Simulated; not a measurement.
## STM study: YAu(100) (Pm-3m bulk, 8 atomic planes (those closer than 0.6 Å count as one), 12 Å, Au-terminated)

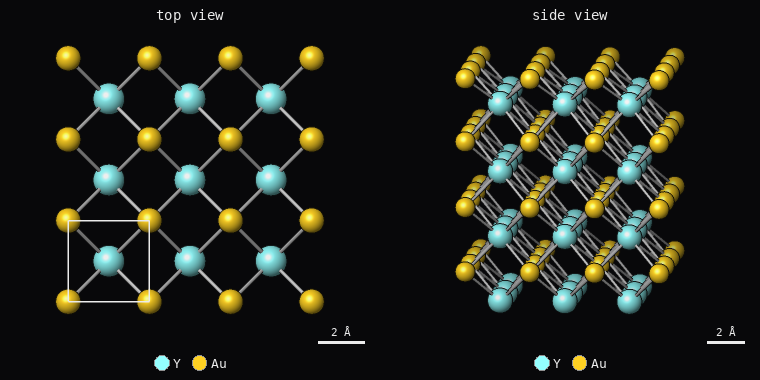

The relaxed structure from above and from the side.

Theory: DFT PBE, scalar-relativistic, plane waves, PAW. Cutoff 420 eV, 14 × 14 k-points, Gaussian smearing 0.1 eV, dipole correction. The slab is a cut without reconstruction beyond its cell, at the source's lattice constants, with its lower half held fixed and the rest relaxed. No spin polarisation. Spin–orbit coupling is left out; with Au it can shift levels and gaps. The run couldn't confirm all of its levels under its output density. The run warns that the functional's potential is rough in the thin density of the vacuum, where the tip is; weak contrasts and barriers may feel it. On this mesh the free atoms still feel up to 0.14 eV/Å.

Images follow the Tersoff–Hamann model: the current is the local density of the sample's states between the Fermi level and the bias, at the tip's centre. Bias windows are sharp sums over the levels of the k mesh.

```yaml
crystal:
  lattice:
    - [3.55900, 0.00000, 0.00000]
    - [0.00000, 3.55900, 0.00000]
    - [0.00000, 0.00000, 30.45650]
  atoms:
    - { symbol: "Y", position: [0.50000, 0.50000, 0.29550] }
    - { symbol: Au, position: [0.00000, 0.00000, 0.35393] }
    - { symbol: "Y", position: [0.50000, 0.50000, 0.41236] }
    - { symbol: Au, position: [0.00000, 0.00000, 0.47079] }
    - { symbol: "Y", position: [0.50000, 0.50000, 0.53012] }
    - { symbol: Au, position: [0.00000, 0.00000, 0.59010] }
    - { symbol: "Y", position: [0.50000, 0.50000, 0.65265] }
    - { symbol: Au, position: [0.00000, 0.00000, 0.70456] }
```

The last single point, restarted from the relaxation's density, took 7.4 min on 1 thread of Arm Neoverse N1, with other jobs on the host, peak memory 1.1 GiB.

Part 1: One image

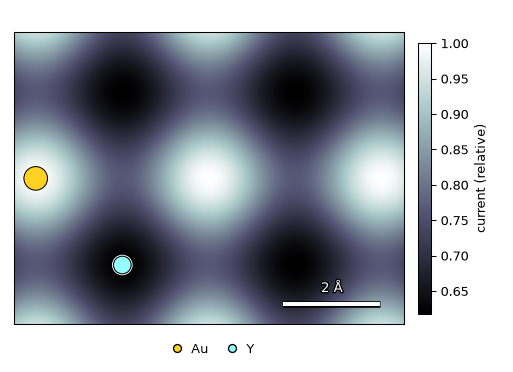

Constant-height image 3.0 Å above the topmost atom of this surface, sample bias +1.00 V. The atoms seen from above are drawn over one corner (deeper ones smaller).

Q: Which atoms or sites appear bright, which dark, and how strong is the contrast?

A: The brightest spots lie over the top Au atoms; the darkest points are over the sites above the Y atoms 1.6 Å below the top plane. The brightest point carries 1.6 times the current of the darkest.

Part 2: Approach curves

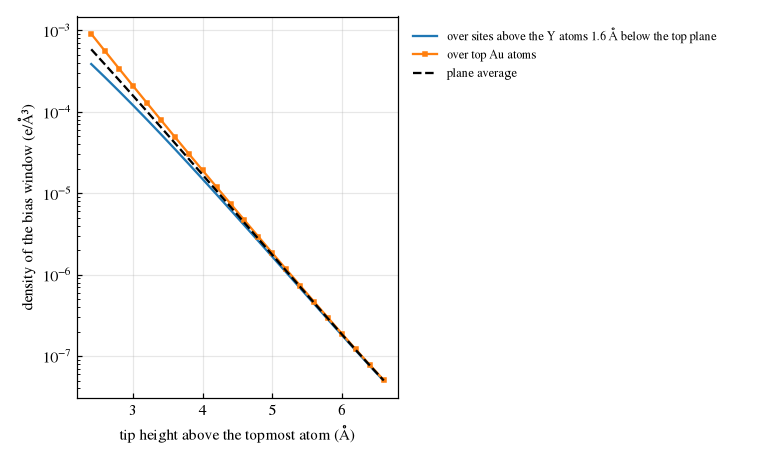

Approach curves over this surface at a sample bias of −0.50 V.

Q: Estimate the decay constant and the apparent barrier, and compare with the vacuum level, which the run puts 4.40 eV above zero bias.

A: Near 4 Å the plane average falls as exp(−2.26 z/Å), a factor of 9.6 per ångström, which gives an apparent barrier of 4.9 eV (0.952 eV Å² times the slope squared). The apparent barrier is above 4.40 eV. At 4 Å the 0.25 eV of states nearest the highest filled state carry 90 % of the density.

Part 3: States by depth

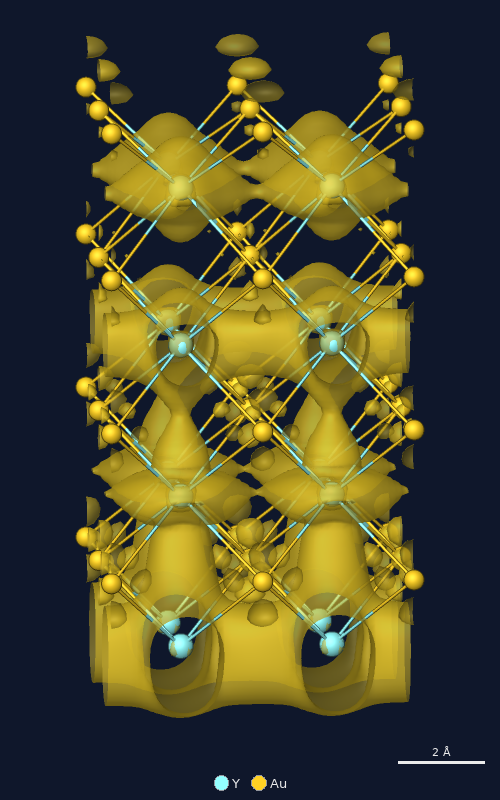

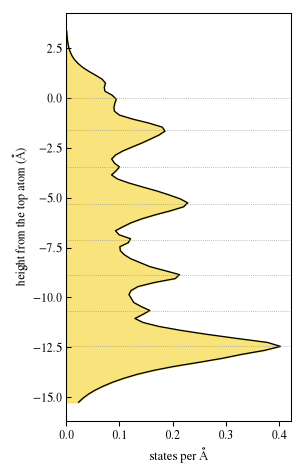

Density of all states between +0.25 and +0.50 eV (zero: the Fermi level) of this surface: yellow isosurface at 1.2 × 10⁻² e/Å³, seen from the side, and the full density summed over planes, the part near the nuclei included (dotted lines mark the atomic planes).

The first picture shows the smooth PAW orbitals' density alone; the shares below count all of it.

Q: How is this energy window spread over the atomic planes?

A: The window holds 2.5 states per cell. Shares by plane (space cut midway between planes), top to bottom: Au 8 %, Y 10 %, Au 8 %, Y 13 %, Au 8 %, Y 12 %, Au 10 %, Y 31 %; the outer planes' shares include the vacuum, and density in a gap between layers is shared out between the planes on either side.
